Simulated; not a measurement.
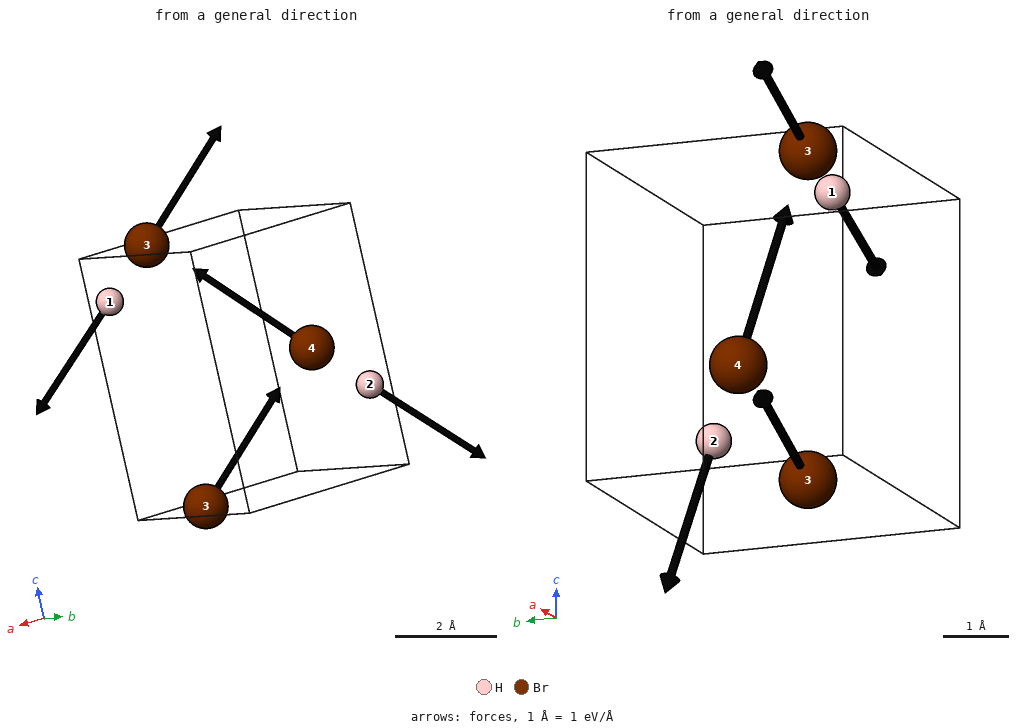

Drawn in the spheres-only manner and seen from two general directions. The parallelepiped is the simulation cell. The arrows are the computed forces on the atoms.

System: HBr. The calculation used an electronic-structure code, DFT LDA, scalar-relativistic, plane waves, PAW, with 420 eV cutoff, a 6×6×4 k-point mesh, Gaussian smearing of 0.05 eV, no spin polarisation.

**Has this structure been optimised to equilibrium?**

No. The atoms still feel forces of up to about 2.5 eV/Å, far above a usual threshold of 0.01 to 0.03 eV/Å.

**Mean force by element?**

Mean magnitudes: about H 2.5 eV/Å, Br 2.4 eV/Å.

It goes back to a structure as deposited in the Crystallography Open Database. The cell was then strained or its atoms displaced on purpose. It went into a calculation with the program.

Cost: the LDA single point behind this (4 atoms in its input) took 1.5 s on one thread (processor not recorded). Command: `dft run input.yaml --threads 1 --pin off --max-ram 1228MiB --backend cpu --events-out ev --progress --plain --runs-dir out`. The program was a development build.
